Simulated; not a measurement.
# Mg2Si (Fm-3m): from the cell to its phonons, part 2 of 2

Wanted: phonon frequencies of Mg2Si (Fm-3m) and what follows from them.

DFT PBEsol, scalar-relativistic, plane waves, PAW.

So far. Step 3 (Relaxing to small forces for the phonons): Little changed from the start: no atom moved by 0.005 Å and no cell edge by 0.1 %. The relaxed cell has a = 6.326 Å (conventional setting).

### Step 3. Relaxing to small forces for the phonons (continued)

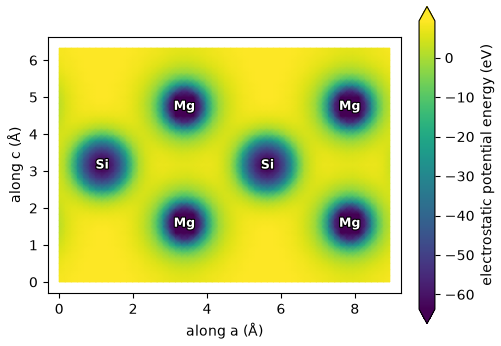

Electrostatic potential energy in the ac plane of a cell with a along [110], b along [-110] and c along [001] of the cube at fractional y = 0.000, with atoms of Mg and Si within 0.2 Å of it. With pseudopotentials it is smooth inside the atoms' cores, unlike the true potential. The map starts off the cell's origin, so that atoms lie inside it.

The forces vanish by symmetry and the pressure is -0.004 GPa, within the tolerances set. The cell now holds 21.10 Å³/atom.

### Step 4. Modes at Γ

The zone centre is the only wavevector solved here; it holds the modes that light can see, as far as symmetry allows. No field response is asked.

Input file input.yaml:

```yaml
crystal:
  lattice:
    - [0.0, 3.1630558917, 3.1630558917]
    - [3.1630558917, 0.0, 3.1630558917]
    - [3.1630558917, 3.1630558917, 0.0]
  atoms:
    - { symbol: Mg, position: [0.25, 0.25, 0.25] }
    - { symbol: Mg, position: [0.75, 0.75, 0.75] }
    - { symbol: Si, position: [0.0, 0.0, 0.0] }
kpoints:
  mp_grid: { grid: [10, 10, 10] }
hamiltonian:
  xc: pbesol
scf:
  occupations: { method: gaussian, width: 0.01 }
output:
  eigenvalues: true
phonons:
  method: dfpt
```

Run with:

```console
$ dft run input.yaml --threads 4 --pin off --max-ram 7168MiB --backend cpu --events-out ev --progress --plain --runs-dir out
```

Numbers of over 12 decimals in the logs are rounded to 6 here.

The log of the run:

```text
zone centre: on kpoints.mp_grid the ground state, and the responses unless they are solved on pairs of k-points, stand on 102 of the mesh's 1000 k-points, reduced under 8 symmetry operations, with k and −k counted as one. Each operation leaves every solved displacement unchanged or reverses it
[...]
Crystal: 3 atoms, lattice volume = 63.292 Å³
Basis set: ecut = 420 eV, 1243 PW (Γ), exchange–correlation on 60×60×60 points (8 copies of the dense FFT grid, shifted against one another)
Bands: 16, of which v1, the nominal top of the filled ones, is band 12 counted from 1 (11 counted from 0)
Symmetry: 48 space group operations
k-points: 102 of 1000 (irreducible under 8 space group operations, time reversal used)
[...]
SCF iter   1: F=—  HF=-4446.083548 eV  |F-HF|=—  |Δ(HF+E_count)|=         —  Δρ=6.02e-3  dr2=5.63e-2  ethr=1.77e-3  ⟨swp⟩=6.1  Hψ=8602  notcnv=0
[...]
SCF iter   7: F=-4446.065594 eV  HF=-4446.065594 eV  |F-HF|=9.09e-13  |Δ(HF+E_count)|=  7.09e-11  Δρ=4.95e-8  dr2=1.26e-12  ethr=1.00e-12  ⟨swp⟩=6.0  Hψ=7471  notcnv=0
SCF 1 converged in 7 iterations: F = -4446.065594 eV  dr2 = 1.26e-12
[...]
DFPT response loops at Γ: preconditioner auto → Resta (q_TF=auto, 2.321 Å⁻¹)  ε∞=22.9 (no band partly filled); β = 1.00, the filter's whole step (`scf.mixing.beta` (0.50) is not read by the response loops at its default; to damp them type it under 1.00, their step now; it binds the ground state too); Broyden in place of MSR1
SCF converged after 7 iterations
Free energy (F): -4446.065594 eV
[...]
Internal energy: -4446.065594 eV  (E = F + TS)
E sigma→0 (E₀):  -4446.065594 eV
Fermi energy:    5.991745 eV
[...]
--- Band table (eV; the first three rows and the last of 102) ---
  k-point 0: bands = [... 8 lower, -3.2352, 5.9344, 5.9344, 5.9344, 7.8086, 8.4959, 8.4959, 8.4959]
  k-point 1: bands = [... 8 lower, -3.1435, 5.0978, 5.8286, 5.8286, 8.0231, 8.6870, 8.6870, 8.9478]
  k-point 2: bands = [... 8 lower, -2.8765, 3.7659, 5.6090, 5.6090, 7.7595, 8.9624, 8.9624, 10.1884]
  k-point 101: bands = [... 8 lower, -1.1630, 2.0071, 2.6564, 3.2785, 8.0959, 8.6276, 10.3540, 10.4677]
--- Phonons (Γ-DFPT): 2 representative perturbations + reference, on 102 of 1000 k-points (Σ response iterations 6) ---
  k mesh reduced under 8 symmetry operations, with k and −k counted as one. Each operation leaves every solved displacement unchanged or reverses it
  ASR residual: 3.073e-5 → 0.000e0 eV/Å²; symmetrization residual: 3.568e-6 eV/Å²
  ASR residual per site (eV/Å²): 3.07e-5 3.07e-5 2.93e-5
  Γ frequencies (cm⁻¹): 0.00 0.00 0.00 260.09 260.09 260.09 280.55 280.55 280.55
  non-analytic LO–TO correction: not included (Born effective charges unavailable; polar crystals: no LO–TO splitting at Γ)
```

The job ended after 5.1 s (4 threads of Arm Neoverse V2, shared host; peak memory 0.57 GiB).

Numbers from this step:

- sum-rule residual before enforcement: 3.07e-5 eV/Å²
- point group: m-3m
- highest optical mode at the zone centre (no LO-TO term): 280.6 cm⁻¹
- lowest optical zone-centre mode: 260.1 cm⁻¹

Without the LO-TO term. Patterns of degenerate modes are one choice out of their space. The modes at Γ (shares of kinetic energy by element, %):

| mode | frequency (cm⁻¹) | symmetry | Mg % | Si % |
| --- | --- | --- | --- | --- |
| 1 | 0.0 | acoustic | 63 | 37 |
| 2 | 0.0 | acoustic | 63 | 37 |
| 3 | 0.0 | acoustic | 63 | 37 |
| 4 | 260.1 | T2g | 100 | 0 |
| 5 | 260.1 | T2g | 100 | 0 |
| 6 | 260.1 | T2g | 100 | 0 |
| 7 | 280.6 | T1u | 37 | 63 |
| 8 | 280.6 | T1u | 37 | 63 |
| 9 | 280.6 | T1u | 37 | 63 |

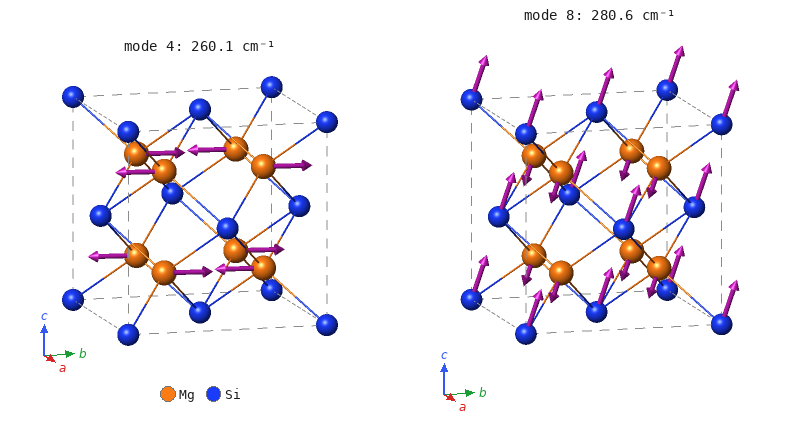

Displacement patterns of modes 4 and 8 at Γ; arrows are exaggerated. Some periodic images of atoms are drawn too.

Before it was imposed, the acoustic sum rule was missed by 3.1e-5 eV/Å². Small misses are needed for a sound result but don't prove that mesh and cutoff are converged. The lowest optical mode is real, 260 cm⁻¹.

### Step 5. Summary of results

| Item | Value |
| --- | --- |
| space group after relaxation (within 0.01 Å) | Fm-3m |
| volume per atom | 21.1 Å³ |
| gap on the k-mesh | 0.115 eV |
| highest optical mode at the zone centre (no LO-TO term) | 281 cm⁻¹ |
| lowest optical zone-centre mode | 260 cm⁻¹ |
| imaginary modes at Γ (the only wavevector solved) | none |

The structure is stable against zone-centre distortions, since no mode there is imaginary; other wavevectors were not solved, so zone-boundary instabilities are untested. Without the field, the optical modes at Γ span 260 to 281 cm⁻¹. No dispersion was computed. These are harmonic frequencies at zero temperature: anharmonic shifts, linewidths and thermal expansion are left out.

[Logs are printed without paths, hosts, clocks, repeated set-up lines and the standing remarks that a program may print on its own settings, such as how far it seeks lower states.]

[Hosts, paths, dates, database ids (printed as entryN), source tags and the programs' standing remarks are cut or masked in the printed files.]
